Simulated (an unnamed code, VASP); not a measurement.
# CuTe in two plane-wave programs

One calculation is typed for both programs; each brings its own data sets and cutoff. How far apart do they land?

Calculated with the unnamed code; plane waves, with VASP 6.6.1 beside it; single point at PBEsol.

## (1) Set-up

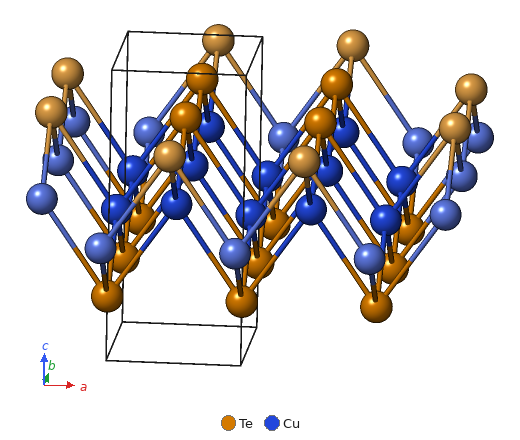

The starting structure, seen slightly off an axis (tellurium orange, copper blue). 2×2×1 cells are drawn. Some periodic images of atoms are drawn too.

Structure file:

```cif
data_structure
_symmetry_space_group_name_H-M 'P 1'
_symmetry_Int_Tables_number 1
_cell_length_a 3.1550
_cell_length_b 4.0920
_cell_length_c 6.9560
_cell_angle_alpha 90.000
_cell_angle_beta 90.000
_cell_angle_gamma 90.000
_cell_volume 89.80
loop_
_atom_site_label
_atom_site_type_symbol
_atom_site_fract_x
_atom_site_fract_y
_atom_site_fract_z
_atom_site_occupancy
Te1 Te 0.50000 0.50000 0.77870 1
Te2 Te 0.00000 0.00000 0.22130 1
Cu3 Cu 0.50000 0.00000 0.54730 1
Cu4 Cu 0.00000 0.50000 0.45270 1
```

## (2) the unnamed code: single point, PBEsol

The unnamed code runs on its default PAW (the set named soft_2) files.

A single point gives forces, pressure and levels at one fixed geometry, so differences don't come from the geometry; what else differs is listed under the comparison.

input.yaml

```yaml
crystal:
  lattice:
    - [3.155, 0.0, 0.0]
    - [0.0, 4.092, 0.0]
    - [0.0, 0.0, 6.956]
  atoms:
    - { symbol: Te, position: [0.5, 0.5, 0.7787] }
    - { symbol: Te, position: [0.0, 0.0, 0.2213] }
    - { symbol: Cu, position: [0.5, 0.0, 0.5473] }
    - { symbol: Cu, position: [0.0, 0.5, 0.4527] }
hamiltonian:
  xc: pbesol
  pseudopotentials: { kind: paw }
kpoints:
  mp_grid: { grid: [8, 6, 4] }
scf:
  occupations: { method: gaussian, width: 0.05 }
  n_extra_bands: 5
output:
  forces: true
  stress: true
  eigenvalues: true
  write_density: true
  write_potential: true
  elf: true
  volumetric_format: npy
```

On the command line:

```sh
> dft run input.yaml --threads 2 --pin off --max-ram 4608MiB --backend cpu --events-out ev --progress --plain --runs-dir out
```

Numbers of over 12 decimals in the logs are rounded to 6 here.

The log of the run:

```text
scf.n_extra_bands = 5 over 35 filled bands (N_el = 70.0): the run solves 40 bands
Engine: dft, aarch64-unknown-linux-gnu
Pseudopotentials: kind: paw
Pseudopotential: Te, paw, valence charge 16, recommended cutoff 420 eV (normal), Te.paw
Pseudopotential: Cu, paw, valence charge 19, recommended cutoff 420 eV (normal), Cu.paw
Functional definition: PBEsol
  exchange = pbesol_x
  correlation = pbesol_c
Crystal: 4 atoms, lattice volume = 89.804 Å³
Basis set: ecut = 420 eV, 1773 PW (Γ), exchange–correlation on 48×60×96 points (8 copies of the dense FFT grid, shifted against one another)
Bands: 40, of which v1, the nominal top of the filled ones, is band 35 counted from 1 (34 counted from 0)
Symmetry: 8 space group operations
Space group: Pmmn (ITA 59), of the structure as read, at distance tolerance 4.5e-5 Å
k-points: 60 of 192
Non-local potential: Te, projectors of the file, l = 0: 2, l = 1: 2, l = 2: 2, l = 3: 2
Non-local potential: Cu, projectors of the file, l = 0: 3, l = 1: 2, l = 2: 3, l = 3: 1
PAW form: soft (Blöchl's): semilocal exchange-correlation on the pseudo side does not see the compensation charge
PAW frozen core: Te, regenerated for the run's functional, and the local potential with it (the file was generated under x = pbe(κ = 0.804, μ = 0.219515), c = pbe(β = 0.066725))
PAW frozen core: Cu, regenerated for the run's functional, and the local potential with it (the file was generated under x = pbe(κ = 0.804, μ = 0.219515), c = pbe(β = 0.066725))
PAW one-centre angular grid: Te, 590 points (default); XC on 64 Gauss nodes
PAW one-centre angular grid: Cu, 590 points (default); XC on 64 Gauss nodes
Initial density: superposition of atomic densities (neutral atoms: chi_scale 0, normalization atom), corrected by the library's trained network
Initial wavefunctions: pseudopotential atomic-orbital guess
Functional: x = pbesol(κ = 0.804, μ = 0.123457), c = pbesol(β = 0.046)
SCF iter   1: F=—  HF=-26980.791518 eV  |F-HF|=—  |Δ(HF+E_count)|=         —  Δρ=1.16e-2  dr2=7.84e-2  ethr=1.77e-3  ⟨swp⟩=6.7  Hψ=9427  notcnv=0
preconditioner: auto → LDOS  [metal: Δε(μ)=0.045 eV  Ē_g=7.375 eV  σ=0.050 eV  W_gap=0.46  n_scr=24 (ndim 8)  ℏωp=22.8 eV  f_vac=0.072  D(μ)=1.96/eV (n_scr^D=10)  β→1.0]
SCF iter   2: F=—  HF=-26980.814756 eV  |F-HF|=—  |Δ(HF+E_count)|=   2.32e-2  Δρ=1.49e-2  dr2=1.15e-1  ethr=1.12e-4  ⟨swp⟩=2.0  Hψ=5228  notcnv=0  defer=55
SCF iter   3: F=—  HF=-26980.781946 eV  |F-HF|=—  |Δ(HF+E_count)|=   3.28e-2  Δρ=6.25e-3  dr2=2.07e-2  ethr=1.12e-4  ⟨swp⟩=2.3  Hψ=4716  notcnv=0  defer=55
SCF iter   4: F=—  HF=-26980.777185 eV  |F-HF|=—  |Δ(HF+E_count)|=   4.76e-3  Δρ=2.02e-3  dr2=2.25e-3  ethr=2.96e-5  ⟨swp⟩=2.0  Hψ=3774  notcnv=0  defer=55
SCF iter   5: F=—  HF=-26980.776712 eV  |F-HF|=—  |Δ(HF+E_count)|=   4.72e-4  Δρ=3.60e-4  dr2=8.08e-5  ethr=3.21e-6  ⟨swp⟩=2.0  Hψ=3085  notcnv=0  defer=55
SCF iter   6: F=—  HF=-26980.776712 eV  |F-HF|=—  |Δ(HF+E_count)|=   7.98e-7  Δρ=6.87e-5  dr2=4.08e-6  ethr=1.15e-7  ⟨swp⟩=2.0  Hψ=3207  notcnv=0  defer=55
SCF iter   7: F=—  HF=-26980.776711 eV  |F-HF|=—  |Δ(HF+E_count)|=   2.31e-7  Δρ=9.06e-6  dr2=1.23e-7  ethr=5.83e-9  ⟨swp⟩=2.0  Hψ=3186  notcnv=0  defer=55
SCF iter   8: F=-26980.776711 eV  HF=-26980.776711 eV  |F-HF|=6.80e-9  |Δ(HF+E_count)|=   8.78e-9  Δρ=4.63e-6  dr2=1.48e-8  ethr=1.43e-10  ⟨swp⟩=10.7  Hψ=15982  notcnv=0
SCF 1 converged in 8 iterations: F = -26980.776711 eV  dr2 = 1.48e-8
  greatest PAW one-centre occupation: 1.000 electrons in one spin orbital (limit 2), on the Cu atom at site 3 (counted from 0), in its partial waves of l = 0
SCF converged after 8 iterations
Free energy (F): -26980.776711 eV
Harris-Foulkes:  -26980.776711 eV  (|F-HF|=6.80e-9)
Internal energy: -26980.774315 eV  (E = F + TS)
E sigma→0 (E₀):  -26980.775513 eV
Entropy (-TS):   -0.002396 eV (-0.599 meV/atom)
Fermi energy:    10.877999 eV
--- Per-component energies (eV) ---
  E_band       = -1396.074969
  E_kinetic    = 961.862729
  E_local      = -15236.621623  (includes V_loc(G=0)·N_el)
  E_nonlocal   = 178.261384
  E_hartree    = 7407.315798
  E_xc         = -423.330323
  E_vxc        = -437.179778  (∫ρ·V_xc dr)
  E_paw        = -12431.715967  (= ΣΔE_a)
  E_vpaw       = -1677.042090  (= ΣTr[D̂ρ^β])
  E_aug_tail   = 0.000170  (compensation charges beyond the density's cutoff)
  E_ewald      = -7437.708518
  E_core_change = 1.162035  (= ΣΔE_core)
  E_smearing   = -0.002396  (= −TS)
  E_closure    = 0.000000  (closes the sum)
  Σ components = -26980.776711   (vs F -26980.776711, Δ=0.00e0)
--- Forces (eV/Å), atoms counted from 1 ---
  atom   1  Te    -0.00000000     0.00000000    -0.28947821
  atom   2  Te     0.00000000     0.00000000     0.28947821
  atom   3  Cu     0.00000000     0.00000000    -0.12132327
  atom   4  Cu    -0.00000000     0.00000000     0.12132327
  max |Σ_I F_I| component: 5.55e-17 eV/Å
--- Stress (GPa, compression-positive) ---
       -2.909577       0.000000      -0.000000
        0.000000      -3.215640      -0.000000
       -0.000000      -0.000000      -2.202287
  P = ⅓ Tr σ = -2.7758 GPa (-27.758 kbar)
--- Band table (eV; the first three rows and the last of 60) ---
  k-point 0: bands = [... 31 lower, 9.1299, 9.9605, 11.1854, 12.4274, 12.7276, 13.3798, 14.1246, 14.6063, ... 1 higher]
  k-point 1: bands = [... 31 lower, 9.1299, 9.3594, 10.8283, 12.8628, 13.0811, 13.6607, 13.9198, 15.1986, ... 1 higher]
  k-point 2: bands = [... 31 lower, 8.9113, 9.1299, 10.4843, 13.0739, 13.3982, 13.6430, 13.9707, 15.3224, ... 1 higher]
  k-point 59: bands = [... 31 lower, 8.8070, 9.0022, 9.0022, 9.5025, 9.5025, 14.4179, 14.4179, 14.6189, ... 1 higher]
```

It took 20 s on 2 threads of Arm Neoverse N1, shared host; peak memory 0.46 GiB; 30 s of CPU time.

Reading the cycles: dr2 is the Hartree energy of the density residual (eV), the measure of convergence; HF is the Harris–Foulkes estimate of the energy, which meets the free energy F at convergence.

The run ends at a pressure of -2.78 GPa, with forces up to 0.29 eV/Å.

## (3) VASP: single point, PBEsol

The same cell, functional, mesh and smearing now go to VASP, with its own data sets and cutoff.

Lines of VASP's logs that name or quote its potential files are left out.

INCAR

```
SYSTEM = CuTe
PREC = Accurate
ENCUT = 400
EDIFF = 1E-05
NELM = 100
ISMEAR = 0
SIGMA = 0.05
LREAL = .FALSE.
ALGO = Normal
GGA = PS
NBANDS = 23
LASPH = .TRUE.
LORBIT = 11
LWAVE = .FALSE.
LCHARG = .FALSE.
KPAR = 4
```

POSCAR

```
CuTe
1.0
    3.1550000000      0.0000000000      0.0000000000
    0.0000000000      4.0920000000      0.0000000000
    0.0000000000      0.0000000000      6.9560000000
Te Cu
2 2
Direct
    0.5000000000      0.5000000000      0.7787000000
    0.0000000000      0.0000000000      0.2213000000
    0.5000000000      0.0000000000      0.5473000000
    0.0000000000      0.5000000000      0.4527000000
```

KPOINTS

```
Automatic mesh
0
Gamma
8 6 4
0 0 0
```

PAW data sets: Te and Cu (PBE family, release 64).

On the command line:

```sh
> mpirun -np 4 vasp_std
```

The log of the run:

```text
[banner, memory and clock lines left out]
running    4 mpi-ranks, on    1 nodes
 distrk:  each k-point on    1 cores,    4 groups
 distr:  one band on    1 cores,    1 groups

 POSCAR found type information on POSCAR TeCu
 POSCAR found :  2 types and       4 ions
|                                                                             |
|               ----> ADVICE to this user running VASP <----                  |
|                                                                             |
|     You enforced a specific xc type in the INCAR file but a different       |
|     [... a line on the potential file left out ...]
|     I HOPE YOU KNOW WHAT YOU ARE DOING!                                     |
|                                                                             |

 LDA part: xc-table for (Slater+PW92), standard interpolation
 POSCAR, INCAR and KPOINTS ok, starting setup
 FFT: planning ... GRIDC
 FFT: planning ... GRID_SOFT
 FFT: planning ... GRID
 WAVECAR not read
 entering main loop
       N       E                     dE             d eps       ncg     rms          rms(c)
DAV:   1     0.211976640459E+03    0.21198E+03   -0.12170E+04  2760   0.138E+03
DAV:   2    -0.263216736062E+01   -0.21461E+03   -0.20515E+03  2767   0.296E+02
DAV:   3    -0.172008208273E+02   -0.14569E+02   -0.14052E+02  3601   0.100E+02
DAV:   4    -0.177603714708E+02   -0.55955E+00   -0.55855E+00  3619   0.177E+01
DAV:   5    -0.177840557774E+02   -0.23684E-01   -0.23683E-01  4278   0.359E+00    0.160E+01
DAV:   6    -0.184896975829E+02   -0.70564E+00   -0.33589E+01  3338   0.154E+02    0.121E+01
DAV:   7    -0.159205181943E+02    0.25692E+01   -0.88636E+00  3572   0.865E+01    0.379E+00
DAV:   8    -0.159594281122E+02   -0.38910E-01   -0.14261E+00  4420   0.242E+01    0.231E+00
DAV:   9    -0.159138677325E+02    0.45560E-01   -0.35293E-01  4017   0.147E+01    0.168E+00
DAV:  10    -0.159225824333E+02   -0.87147E-02   -0.41318E-02  3435   0.621E+00    0.120E+00
DAV:  11    -0.159137194418E+02    0.88630E-02   -0.17230E-02  3592   0.445E+00    0.151E-01
DAV:  12    -0.159139088835E+02   -0.18944E-03   -0.54509E-03  4406   0.781E-01    0.962E-02
DAV:  13    -0.159139424730E+02   -0.33590E-04   -0.26299E-04  4201   0.184E-01    0.165E-01
DAV:  14    -0.159139025986E+02    0.39874E-04   -0.42845E-05  3036   0.448E-02    0.145E-01
DAV:  15    -0.159138910305E+02    0.11568E-04   -0.13838E-05  2130   0.257E-02    0.118E-01
DAV:  16    -0.159138884913E+02    0.25392E-05   -0.62075E-06  1730   0.197E-02
   1 F= -.15913888E+02 E0= -.15912709E+02  d E =-.235870E-02
```

From OUTCAR (step 3):

```text
ion  position               nearest neighbor table
   1  0.500  0.500  0.779-   3 2.60   3 2.60   4 2.76   4 2.76
   2  0.000  0.000  0.221-   4 2.60   4 2.60   3 2.76   3 2.76
   3  0.500  0.000  0.547-   1 2.60   1 2.60   4 2.67   4 2.67   4 2.67   4 2.67   2 2.76   2 2.76

  LATTYP: Found a simple orthorhombic cell.
 ALAT       =     3.1550000000
 B/A-ratio  =     1.2969889065
 C/A-ratio  =     2.2047543582

 Subroutine GETGRP returns: Found  8 space group operations
 (whereof  4 operations were pure point group operations)

The static configuration has the point symmetry C_2v.
 The point group associated with its full space group is D_2h.

 Found     60 irreducible k-points:

   k-points           NKPTS =     60   k-points in BZ     NKDIM =     60   number of bands    NBANDS=     23

   dimension x,y,z NGX =    24 NGY =   28 NGZ =   48
   dimension x,y,z NGXF=    48 NGYF=   56 NGZF=   96

   ENCUT  =  400.0 eV  29.40 Ry    5.42 a.u.   5.15  6.67 11.34*2*pi/ulx,y,z

   NELECT =      34.0000    total number of electrons

 k-points in reciprocal lattice and weights: Automatic mesh
   0.00000000  0.00000000  0.00000000       0.005
   0.12500000  0.00000000  0.00000000       0.010
   0.25000000  0.00000000  0.00000000       0.010
   0.37500000  0.00000000  0.00000000       0.010
   0.50000000  0.00000000  0.00000000       0.005
   0.00000000  0.16666667  0.00000000       0.010
   0.12500000  0.16666667  0.00000000       0.021
   0.25000000  0.16666667  0.00000000       0.021
   0.37500000  0.16666667  0.00000000       0.021
[...]
0.37500000  0.50000000  0.50000000       0.010
   0.50000000  0.50000000  0.50000000       0.005

 average (electrostatic) potential at core
       1 -88.1371       2 -88.1371       3 -64.5825       4 -64.5825

 E-fermi :   6.3354

 k-point     1 :       0.0000    0.0000    0.0000
  band No.  band energies     occupation
    ...
     11       3.8897      2.00000
     12       4.0752      2.00000
     13       4.1340      2.00000
     14       4.5626      2.00000
     15       5.4390      2.00000
     16       6.6396      0.00000
     17       7.8958      0.00000
     18       8.2055      0.00000
     19       8.8335      0.00000
     20       9.6005      0.00000
    ...

 k-point     2 :       0.1250    0.0000    0.0000
  band No.  band energies     occupation
    ...
     11       3.8556      2.00000
     12       3.8819      2.00000
     13       4.1290      2.00000
     14       4.8617      2.00000
     15       5.6381      2.00000
     16       6.6003      0.00000
     17       6.7333      0.00000
     18       7.6731      0.00000
     19       8.2602      0.00000
     20       8.9864      0.00000
    ...

 k-point     3 :       0.2500    0.0000    0.0000
  band No.  band energies     occupation
    ...
     13       4.2205      2.00000
     14       4.6015      2.00000
     15       5.4271      2.00000
     16       5.5059      2.00000
     17       6.1241      2.00000
     18       6.9669      0.00000
     19       8.6882      0.00000
     20       9.3872      0.00000
     21      10.5470      0.00000
     22      11.2217      0.00000
    ...

  Total       -1.7792054     -1.8648089     -1.3168630      0.0000000      0.0000000      0.0000000
  in kB      -31.7425722    -33.2698128    -23.4939813      0.0000000      0.0000000      0.0000000
  external PRESSURE =     -29.5021221 kB  Pullay stress =       0.0000000 kB

  energy-cutoff  :      400.00
  volume of cell :       89.80
      direct lattice vectors                 reciprocal lattice vectors
     3.155000000  0.000000000  0.000000000     0.316957211  0.000000000  0.000000000
     0.000000000  4.092000000  0.000000000     0.000000000  0.244379277  0.000000000
     0.000000000  0.000000000  6.956000000     0.000000000  0.000000000  0.143760782

 POSITION                                       TOTAL-FORCE (eV/Angst)
 -----------------------------------------------------------------------------------
      1.57750      2.04600      5.41664         0.000000      0.000000     -0.251285
      0.00000      0.00000      1.53936         0.000000      0.000000      0.251285
      1.57750      0.00000      3.80702         0.000000      0.000000     -0.117904
      0.00000      2.04600      3.14898         0.000000      0.000000      0.117904
 -----------------------------------------------------------------------------------
    total drift:                                0.000000      0.000000     -0.000000

  FREE ENERGIE OF THE ION-ELECTRON SYSTEM (eV)
  ---------------------------------------------------
  free  energy   TOTEN  =       -15.9138884913 eV

  energy  without entropy=      -15.9115297911  energy(sigma->0) =      -15.91270914

 total charge
# of ion       s       p       d       tot
------------------------------------------
    1        1.401   1.872   0.055   3.328
    2        1.401   1.872   0.055   3.328
    3        0.390   0.347   9.216   9.952
    4        0.390   0.347   9.216   9.952
--------------------------------------------------
tot          3.581   4.437  18.542  26.561

[... 3 further parts left out ...]
```

The run ends at a pressure of -2.95 GPa, with forces up to 0.25 eV/Å.

## (4) Comparison

Known differences besides the PAW data sets themselves: the data sets hold 70 valence electrons in the unnamed code (default PAW (the set named soft_2) files) and 34 in VASP; the cutoff is 420 eV in the unnamed code and 400 eV in VASP; the unnamed code makes its cores anew for this functional, VASP keeps those of its PBE data sets. Total energies have different zeros and are not compared.

Both answers:

```csv
quantity,unnamed code,VASP,difference
pressure (GPa),-2.78,-2.95,+0.17
```

Forces (eV/Å; atoms numbered as in POSCAR):

```csv
atom,"unnamed code x, y, z","VASP x, y, z"
Te1,"0.000, 0.000, -0.289","0.000, 0.000, -0.251"
Te2,"0.000, 0.000, 0.289","0.000, 0.000, 0.251"
Cu3,"0.000, 0.000, -0.121","0.000, 0.000, -0.118"
Cu4,"0.000, 0.000, 0.121","0.000, 0.000, 0.118"
```

The forces differ by 16 meV/Å r.m.s., which is 13.8 % of the r.m.s. force of 0.11 eV/Å (both taken over all components). The unnamed code's pressure holds a Pulay correction of 0.05 GPa; VASP's holds none.

## (5) What moves the difference

The difference is large enough to ask for its cause, so further runs change the set-up of one program at a time, as the table lists.

```csv
run,r.m.s. force difference (meV/Å)
as above,16
"cores kept as stored, as VASP does, whose cores stay as stored",15
The unnamed code's larger PAW set (cutoff 1050 eV),15
norm-conserving potentials (cutoff 1252 eV),18
```

Wall times of the further runs, in the table's order: the unnamed code 14 s, the unnamed code 65 s and the unnamed code 71 s, on 2 threads of Arm Neoverse N1, shared host.

## (6) Summary of results

```yaml
r_m_s_force_difference_single_point_pbesol: 16 meV/Å
```

**Reading.** The r.m.s. force difference is 16 meV/Å (single point, PBEsol), beyond the 12 meV/Å picked in this series as the mark of a large difference. For single point, PBEsol: no further run halves the r.m.s. force difference; only the unnamed code's side was varied, and the unnamed code's runs with other potentials lie closer to each other than to VASP, which for this quantity points to VASP's side; this was not tested here. 1 further run on this material is not shown. How closely two codes agree says nothing of how well the functional describes the real material.

[Lines on the potential files, build, host, timing and source positions are cut from VASP's logs without a mark.]

[Logs are printed without paths, hosts, clocks, repeated set-up lines and the standing remarks that a program may print on its own settings, such as how far it seeks lower states.]

[Hosts, paths, dates, database ids (printed as entryN), source tags and the programs' standing remarks are cut or masked in the printed files.]
